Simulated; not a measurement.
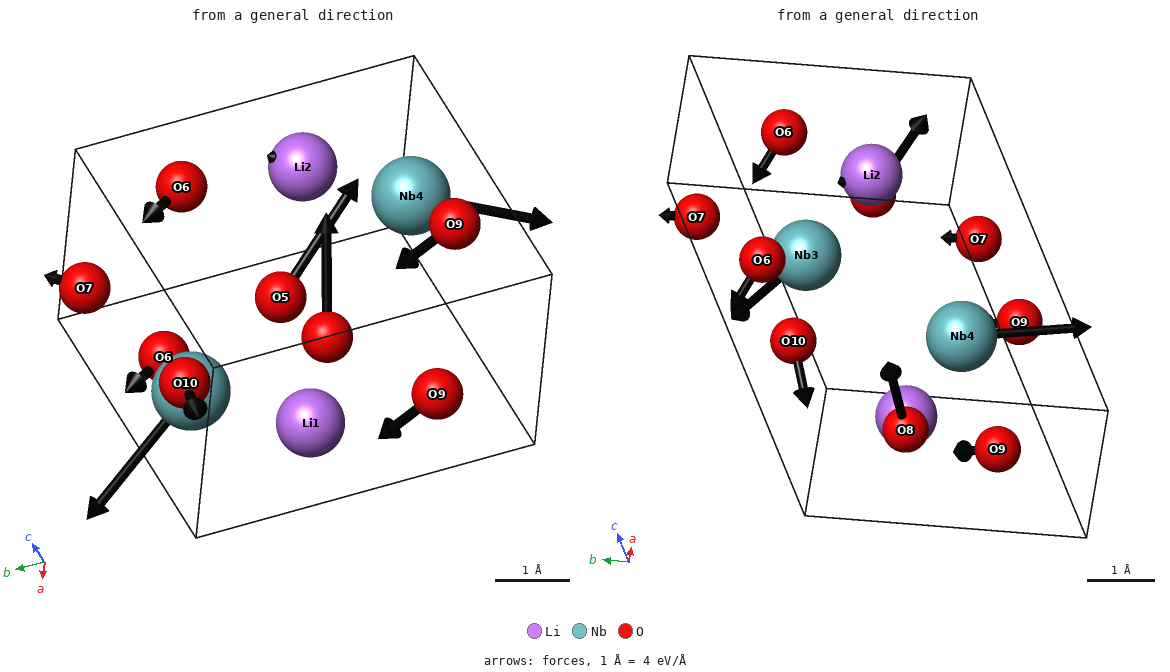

Spheres-only representation of a periodic structure, projected from two general directions. The frame is the cell (the run's own, in a reduced setting); atoms at its boundary are shown with their periodic copies. The arrows are the computed forces on the atoms.

System: LiNbO3. Method used: unnamed code, DFT LDA, scalar-relativistic, plane waves, PAW. It ran with a cutoff energy of 420 eV, k-points about 0.25 Å⁻¹ apart, Gaussian smearing of 0.05 eV, no spin polarisation.

Could this be the end point of a relaxation?

No. The atoms still feel forces of up to about 7.1 eV/Å, far above a usual threshold of 0.01 to 0.03 eV/Å.

Origin of the cell: a structure as deposited in the Crystallography Open Database. The cell was then strained or its atoms displaced on purpose. It went into a calculation with the program.

Run time: the LDA single point behind this (10 atoms in its input) took 7.9 s of wall time on 2 threads of AMD EPYC 9R45 (Zen 5), with a peak memory of 0.68 GiB. The host was shared, and the program was a development build.
